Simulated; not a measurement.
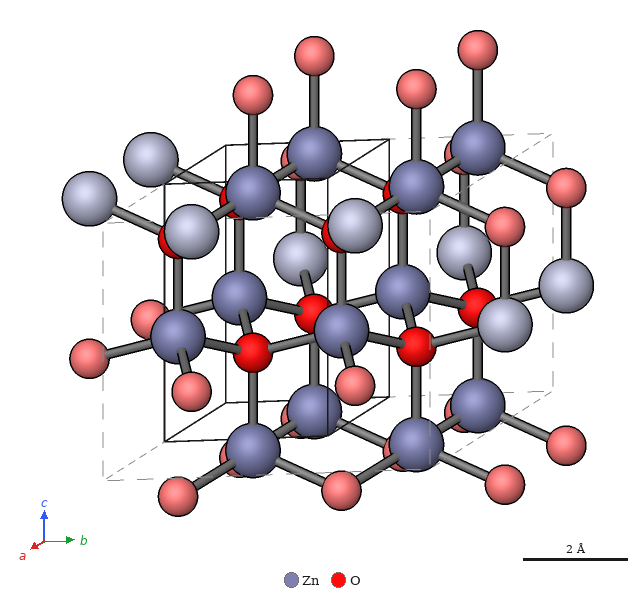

Structure drawing (ball-and-stick), viewed slightly off an axis. The conventional unit cell (solid box) is repeated to 2×2×1 cells. Bonded atoms from the next cells complete the picture, in fainter colours.

ZnO, space group P6_3mc (No. 186), a = 3.18 Å, b = 3.18 Å, c = 5.13 Å, α = 90.00°, β = 90.00°, γ = 120.00°.

Theory: DFT PBE, scalar-relativistic, plane waves, PAW. Numerical settings: a kinetic-energy cutoff of 420 eV, k-grid 12×12×6, no spin polarisation.

### How large a gap does the method give, if there is one?

A semiconductor at this level, with a gap of 0.88 eV on the k-mesh (the true edges may lie between mesh points, so the gap can be somewhat smaller).

The cell started as a measured structure from the Crystallography Open Database. It was relaxed with DFT PBE, scalar-relativistic, plane waves, PAW under a constraint or pressure on the cell, so some stress remains.

At this level of theory the cell isn't at rest (compressed, at 15 GPa), so its distances can differ from those at equilibrium, the more so the softer the solid.

Timing: the PBE cell relaxation behind this (4 atoms in its input) took 55 s of wall time on one thread of Intel Xeon Platinum 8488C (Sapphire Rapids), with a peak memory of 0.44 GiB. The host was shared, so the time is rough. The program was a development build.
